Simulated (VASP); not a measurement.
# CoO: what the fields show

```yaml
crystal:
  lattice:
    - [2.13150, 0.00000, 2.13150]
    - [-2.13150, 2.13150, 0.00000]
    - [-8.52601, -8.52601, 8.52601]
  atoms:
    - { symbol: Co, position: [0.00000, 0.00000, 0.00000] }
    - { symbol: Co, position: [0.66667, 0.33333, 0.33333] }
    - { symbol: Co, position: [0.33333, 0.66667, 0.66667] }
    - { symbol: Co, position: [0.33333, 0.66667, 0.16667] }
    - { symbol: Co, position: [0.00000, 0.00000, 0.50000] }
    - { symbol: Co, position: [0.66667, 0.33333, 0.83333] }
    - { symbol: O, position: [0.00000, 0.00000, 0.25000] }
    - { symbol: O, position: [0.66667, 0.33333, 0.58333] }
    - { symbol: O, position: [0.33333, 0.66667, 0.91667] }
    - { symbol: O, position: [0.66667, 0.33333, 0.08333] }
    - { symbol: O, position: [0.33333, 0.66667, 0.41667] }
    - { symbol: O, position: [0.00000, 0.00000, 0.75000] }
```

Space group Fm-3m; computed pressure about −5 GPa in this cell; spin-polarised.

All numbers below come from VASP Kohn-Sham DFT of a periodic cell, r2SCAN, DFT+U, VASP PAW PBE potentials, recommended (VASP 6.6.1).

Core electrons are frozen (PAW), and the valence fields are smoothed inside the atomic spheres.

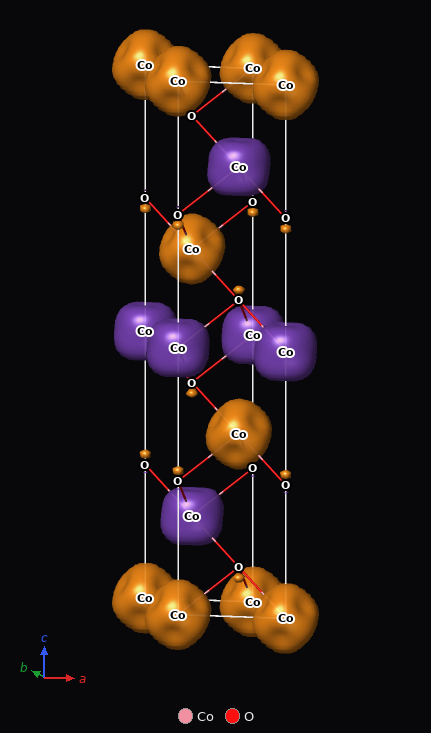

Figure 1. Isosurfaces of the spin density (up minus down) at +0.15 (orange) and −0.15 e/Å³ (purple), seen slightly off an axis. Sticks mark near contacts.

Question: Where is the spin, and how is it ordered?

Answer: The spin density sits on Co: +2.7 μB (×3) and −2.7 μB (×3) in one cell of 12 atoms: antiferromagnetic in this solution, which needn't be the ground state, with some nearest magnetic neighbours parallel and some opposed. The cell of the calculation (4 atoms) carries 0.0 μB of net spin moment.

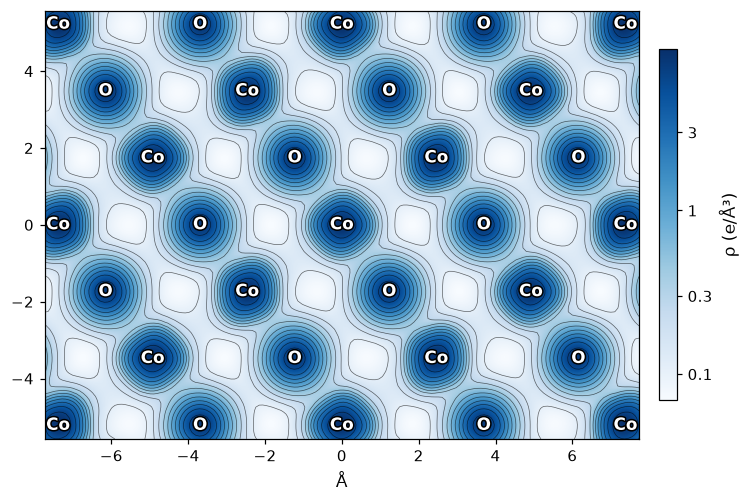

Figure 2. Valence charge density (pseudo) on the (110) plane of the cell of the magnetic structure.

Question: Interpret the plot.

Answer:
- The plane passes through Co and O nuclei.
- Co–O (2.13 Å): the density is about 0.39 e/Å³ at the midpoint.
- Between the atoms the lowest density in this plane is 0.07 e/Å³.

Time and hardware: the r2SCAN+U single point behind this (4 atoms in its input) took 10 min (wall time) on one MPI rank of Intel Xeon Platinum 8375C (Ice Lake). Launch command: `mpirun -np 1 vasp_std > vasp.out`. The host was shared, so the time is rough.
